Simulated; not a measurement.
Se: single-point calculation

The run: single-point calculation of Se (P3₁21, 6 atoms in the cell). Method and program: DFT, PBE, dispersion d3bj, plane waves, PAW, no spin polarisation.

The structure derives from an entry of the Crystallography Open Database. Figures and captions count atoms from 1; the log counts them from 0 in places.

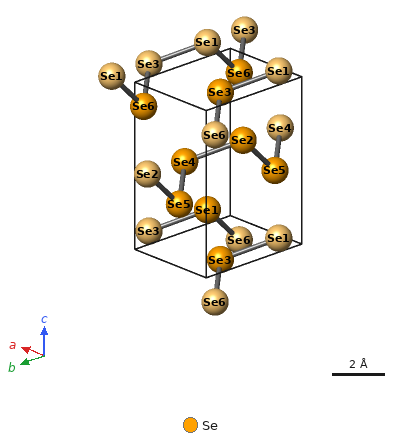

Fig. 1: The structure as given in the input (ball-and-stick view of the cell of the calculation, seen at an oblique angle; neighbours outside the cell are drawn fainter; atoms are numbered from 1 in the order of the input).

Input:
```yaml
crystal:
  lattice:
    - [-2.0331207195, 3.5214683841, 0.0]
    - [0.0, 0.0, 5.1274762877]
    - [6.0993621585, 3.5214683841, 0.0]
  atoms:
    - { symbol: Se, position: [0.876216537, 0.3333333333, 0.123783463] }
    - { symbol: Se, position: [0.376216537, 0.3333333333, 0.623783463] }
    - { symbol: Se, position: [0.2475669261, 0.6666666667, 0.0] }
    - { symbol: Se, position: [0.7475669261, 0.6666666667, 0.5] }
    - { symbol: Se, position: [0.376216537, 0.0, 0.376216537] }
    - { symbol: Se, position: [0.876216537, 0.0, 0.876216537] }
kpoints:
  mp_grid: { grid: [12, 12, 9] }
hamiltonian:
  xc: pbe
  dispersion: d3bj
scf:
  occupations: { method: gaussian, width: 0.01 }
output:
  forces: true
  eigenvalues: true
  stress: true
accuracy: high
```

Launch command:
```bash
dft run input.yaml --threads 1 --pin off --max-ram 2560MiB --backend cpu --events-out ev --progress --plain --runs-dir out
```

Output:
```
Engine: dft, x86_64-unknown-linux-gnu
Pseudopotentials: kind: paw
Pseudopotential: Se, paw, valence charge 16, recommended cutoff 420 eV (normal), Se.paw
Functional definition: PBE
  parameter kappa = 0.804
  parameter beta = 0.06672455060314922
  exchange = pbe_x(kappa = kappa, mu = beta*pi^2/3)
  correlation = pbe_c(beta = beta)
Crystal: 6 atoms, lattice volume = 146.842 Å³
Basis set: ecut = 420 eV, 2855 PW (Γ), exchange–correlation on 64×90×108 points (8 copies of the dense FFT grid, shifted against one another)
Bands: 58, of which v1, the nominal top of the filled ones, is band 48 counted from 1 (47 counted from 0)
Symmetry: 4 space group operations
Space group: P3121 (ITA 152), of the structure as read, at distance tolerance 5.3e-5 Å
k-points: 385 of 1296 (time reversal used)
Non-local potential: Se, projectors of the file, l = 0: 2, l = 1: 2, l = 2: 3, l = 3: 1
PAW form: soft (Blöchl's): semilocal exchange-correlation on the pseudo side does not see the compensation charge
PAW one-centre angular grid: Se, 590 points (default); XC on 64 Gauss nodes
Initial density: superposition of atomic densities (neutral atoms: chi_scale 0, normalization atom), corrected by the library's trained network
Initial wavefunctions: pseudopotential atomic-orbital guess
Functional: x = pbe(κ = 0.804, μ = 0.2195149727645171), c = pbe(β = 0.06672455060314922)
SCF iter   1: F=—  HF=-32816.436973 eV  |F-HF|=—  |Δ(HF+E_count)|=         —  Δρ=1.93e-3  dr2=3.75e-3  ethr=1.77e-3  ⟨swp⟩=6.4  Hψ=83251  notcnv=0  defer=2
preconditioner: auto → Resta (q_TF=auto, 2.542 Å⁻¹)  ε∞=4.1  [insulator: Δε(μ)=0.468 eV  Ē_g=10.403 eV  σ=0.010 eV  W_gap=1.00  n_scr=38 (ndim 8)  ℏωp=18.4 eV  f_vac=0.044  D(μ)=0.00/eV (n_scr^D=0)  ε∞_Penn≈4.1]
SCF iter   2: F=—  HF=-32816.437341 eV  |F-HF|=—  |Δ(HF+E_count)|=   3.67e-4  Δρ=1.09e-3  dr2=1.28e-3  ethr=3.90e-6  ⟨swp⟩=2.3  Hψ=34824  notcnv=0  defer=1460
SCF iter   3: F=—  HF=-32816.438042 eV  |F-HF|=—  |Δ(HF+E_count)|=   7.01e-4  Δρ=1.51e-4  dr2=3.02e-5  ethr=1.33e-6  ⟨swp⟩=2.0  Hψ=30190  notcnv=0  defer=1075
automatic band count: iteration 3 solves 57 bands in place of 58: the levels show a gap, and the empty bands left out lie too high to hold charge; the band table lists the bands solved (type scf.n_extra_bands for more)
SCF iter   4: F=—  HF=-32816.438048 eV  |F-HF|=—  |Δ(HF+E_count)|=   6.87e-6  Δρ=7.66e-5  dr2=5.59e-6  ethr=3.14e-8  ⟨swp⟩=2.0  Hψ=39350  notcnv=0  defer=1075
SCF iter   5: F=—  HF=-32816.438058 eV  |F-HF|=—  |Δ(HF+E_count)|=   9.11e-6  Δρ=1.57e-5  dr2=5.80e-7  ethr=5.83e-9  ⟨swp⟩=2.0  Hψ=27800  notcnv=0  defer=1075
iter 6 met the thresholds in force, and the SCF goes on for the forces or the stress (scf.convergence.dr2_threshold)
SCF iter   6: F=-32816.438058 eV  HF=-32816.438058 eV  |F-HF|=2.54e-8  |Δ(HF+E_count)|=   3.51e-7  Δρ=4.89e-6  dr2=4.45e-8  ethr=1.04e-10  ⟨swp⟩=8.1  Hψ=92129  notcnv=0
SCF iter   7: F=—  HF=-32816.438058 eV  |F-HF|=—  |Δ(HF+E_count)|=   4.06e-8  Δρ=1.20e-6  dr2=2.57e-9  ethr=4.64e-11  ⟨swp⟩=3.0  Hψ=39350  notcnv=0
SCF iter   8: F=—  HF=-32816.438058 eV  |F-HF|=—  |Δ(HF+E_count)|=   1.51e-9  Δρ=6.90e-7  dr2=1.44e-9  ethr=2.68e-12  ⟨swp⟩=2.0  Hψ=39350  notcnv=0
SCF iter   9: F=-32816.438058 eV  HF=-32816.438058 eV  |F-HF|=5.09e-11  |Δ(HF+E_count)|=  4.95e-10  Δρ=1.40e-7  dr2=2.92e-11  ethr=1.00e-12  ⟨swp⟩=3.0  Hψ=94232  notcnv=0
SCF 1 converged in 9 iterations: F = -32816.438058 eV  dr2 = 2.92e-11
  greatest PAW one-centre occupation: 1.000 electrons in one spin orbital (limit 2), on the Se atom at site 3 (counted from 0), in its partial waves of l = 2
SCF converged after 9 iterations
Free energy (F): -32816.438058 eV
Harris-Foulkes:  -32816.438058 eV  (|F-HF|=5.09e-11)
Internal energy: -32816.438058 eV  (E = F + TS)
E sigma→0 (E₀):  -32816.438058 eV
Fermi energy:    8.674162 eV
--- Per-component energies (eV) ---
  E_band       = -2321.779865
  E_kinetic    = 703.180189
  E_local      = -14380.845195  (includes V_loc(G=0)·N_el)
  E_nonlocal   = -3565.791231
  E_hartree    = 7101.157324
  E_xc         = -622.403674
  E_vxc        = -585.143136  (∫ρ·V_xc dr)
  E_paw        = -11472.159051  (= ΣΔE_a)
  E_vpaw       = 1304.508262  (= ΣTr[D̂ρ^β])
  E_aug_tail   = -0.003598  (compensation charges beyond the density's cutoff)
  E_ewald      = -10577.433026
  E_disp       = -2.139796  (pairwise vdW)
  E_smearing   = -0.000000  (= −TS)
  E_closure    = -0.000000  (closes the sum)
  Σ components = -32816.438058   (vs F -32816.438058, Δ=0.00e0)
--- Forces (eV/Å), atoms counted from 1 ---
  atom   1  Se    -0.00480725    -0.00004012     0.00007004
  atom   2  Se    -0.00480725    -0.00004012     0.00007004
  atom   3  Se     0.00236889    -0.00410304    -0.00000000
  atom   4  Se     0.00236889    -0.00410304    -0.00000000
  atom   5  Se     0.00243837     0.00414314    -0.00007004
  atom   6  Se     0.00243837     0.00414314    -0.00007004
  max |Σ_I F_I| component: 4.51e-8 eV/Å
--- Stress (GPa, compression-positive) ---
       -0.005721      -0.000453      -0.000093
       -0.000453      -0.005198      -0.000054
       -0.000093      -0.000054       0.030196
  P = ⅓ Tr σ = 0.0064 GPa (0.064 kbar)
--- Band table (eV; the first three rows and the last of 385) ---
  k-point 0: bands = ["-40.0037", "-40.0037", "-40.0033", "-40.0028", "-39.9761", "-39.9761", "-39.9720", "-39.9720", "-39.9720", "-39.9717", "-39.9345", "-39.9343", "-39.8130", "-39.8123", "-39.8083", "-39.8083", "-39.8080", "-39.8078", "-39.7695", "-39.7690", "-39.7687", "-39.7687", "-39.7672", "-39.7661", "-39.7402", "-39.7367", "-39.7195", "-39.7195", "-39.7192", "-39.7170", "-7.5721", "-6.6528", "-4.2371", "-3.5311", "-3.5311", "-3.3543", "2.9197", "3.4453", "4.6049", "4.7449", "4.8559", "4.9412", "4.9412", "6.5195", "6.5195", "6.9251", "7.4134", "7.8539", "9.8552", "9.8552", "9.8629", "10.1107", "10.4383", "12.6396", "12.8687", "14.8138", "14.8138"]
  k-point 1: bands = ["-40.0037", "-40.0037", "-40.0033", "-40.0028", "-39.9761", "-39.9761", "-39.9720", "-39.9720", "-39.9719", "-39.9717", "-39.9345", "-39.9343", "-39.8129", "-39.8123", "-39.8083", "-39.8082", "-39.8080", "-39.8078", "-39.7695", "-39.7689", "-39.7687", "-39.7687", "-39.7672", "-39.7661", "-39.7401", "-39.7368", "-39.7195", "-39.7194", "-39.7192", "-39.7171", "-7.5516", "-6.6932", "-4.1979", "-3.5404", "-3.5263", "-3.3602", "2.9179", "3.4751", "4.5193", "4.5292", "4.8336", "4.9837", "5.0595", "6.5595", "6.6826", "6.9359", "7.4208", "7.8556", "9.7917", "9.8474", "9.8655", "10.1084", "10.4355", "12.5156", "12.9185", "14.7678", "14.8002"]
  k-point 2: bands = ["-40.0036", "-40.0036", "-40.0033", "-40.0029", "-39.9761", "-39.9761", "-39.9720", "-39.9720", "-39.9719", "-39.9718", "-39.9345", "-39.9343", "-39.8129", "-39.8124", "-39.8083", "-39.8082", "-39.8081", "-39.8078", "-39.7695", "-39.7689", "-39.7689", "-39.7688", "-39.7670", "-39.7662", "-39.7399", "-39.7372", "-39.7195", "-39.7192", "-39.7192", "-39.7173", "-7.4908", "-6.8017", "-4.0945", "-3.5700", "-3.5123", "-3.3768", "2.9302", "3.5619", "4.1351", "4.4656", "4.6073", "4.9521", "5.4466", "6.6555", "6.9630", "6.9862", "7.4424", "7.8179", "9.6897", "9.8361", "9.8697", "10.1011", "10.4455", "12.1725", "13.0663", "14.6753", "14.7201"]
  k-point 384: bands = ["-40.0176", "-40.0176", "-39.9815", "-39.9815", "-39.9813", "-39.9813", "-39.9770", "-39.9770", "-39.9520", "-39.9520", "-39.9519", "-39.9519", "-39.8118", "-39.8118", "-39.8115", "-39.8115", "-39.8054", "-39.8054", "-39.7708", "-39.7708", "-39.7671", "-39.7671", "-39.7667", "-39.7667", "-39.7321", "-39.7321", "-39.7309", "-39.7309", "-39.7128", "-39.7128", "-5.9013", "-5.9013", "-5.6045", "-5.6045", "-2.7762", "-2.7762", "2.0775", "2.0775", "4.0117", "4.0117", "4.1322", "4.1322", "6.0321", "6.0321", "6.4873", "6.4873", "8.3042", "8.3042", "9.7216", "9.7216", "10.8881", "10.8881", "11.3323", "11.3323", "14.4455", "14.4455", "15.7931"]
```

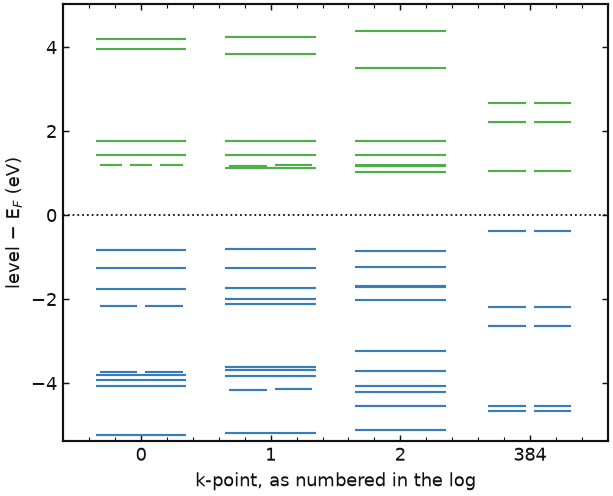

Fig. 2: Kohn–Sham levels near the Fermi level (dotted) at the few k-points that the log prints; levels within 0.02 eV of each other stand side by side. Among these points the highest filled and lowest empty levels are 1.39 eV apart; the gap on the full mesh, 0.47 eV, has an edge at a point that isn't printed.

Key numbers:

| quantity | value |
| --- | --- |
| outcome | converged |
| space group (tolerance 0.01 Å) | P3₁21 (152) |
| electrons treated | 96 |
| free energy | −32816.4381 eV |
| Fermi energy | 8.674 eV |
| gap on the k-point mesh | 0.47 eV |
| pressure | 0.01 GPa |
| largest force (length of the vector) | 0.005 eV/Å |
| hardware | 1 thread of AMD EPYC (Zen 3), 192 GiB of memory available, shared host |
| wall time | 4.6 min |
| peak memory | 2.1 GiB |

Settings chosen away from the usual ones: kpoints.mp_grid.grid set to [12, 12, 9] (from [8, 8, 6]); accuracy set to high; basis.ecutwfc removed.
